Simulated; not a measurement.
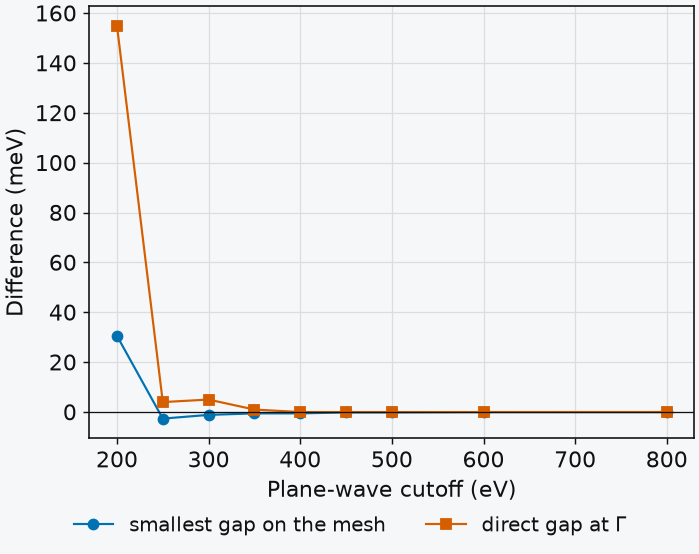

Gaps of RbMgNbO₃, space group Cm (No. 8), close to R3m, 6 atoms in the primitive cell (a = 5.22 Å, b = 5.22 Å, c = 5.22 Å, α = 103.77°, β = 103.77°, γ = 76.21°) as the plane-wave cutoff is raised, all else fixed but the density cutoff, which follows it. The plot shows differences from the last run. Method: PBE, built-in PAW, no spin polarisation, no spin-orbit coupling, 5×5×5 k mesh, Methfessel-Paxton smearing of 0.05 eV.

> How well are these gaps converged with the plane-wave cutoff?

The smallest gap on the mesh starts +31 meV from the last run and stays within 10 meV of it from 250 eV on. The direct gap at Γ starts +155 meV from the last run and stays within 10 meV of it from 250 eV on.

```
plane-wave cutoff  smallest gap on the mesh (eV)  direct gap at Γ (eV)
           200 eV                          1.995                 3.112
           250 eV                          1.962                 2.961
           300 eV                          1.963                 2.962
           350 eV                          1.964                 2.958
           400 eV                          1.964                 2.957
           450 eV                          1.964                 2.957
           500 eV                          1.964                 2.957
           600 eV                          1.964                 2.957
           800 eV                          1.964                 2.957
```

LDA, GGA and most meta-GGA functionals understate gaps. The cell comes from a database of computed structures, and whether it is the stable form of this composition wasn't checked.

Time and hardware: 9 timed runs behind this needed 2.9 to 17 s of wall time each (median 7.8 s), on 2 threads of Arm Neoverse V2. Launch command: `dft run input.yaml --threads 2 --pin off --max-ram 5632MiB --backend cpu --events-out ev --progress --plain --runs-dir out`. The hosts were shared, and the program was a development build.
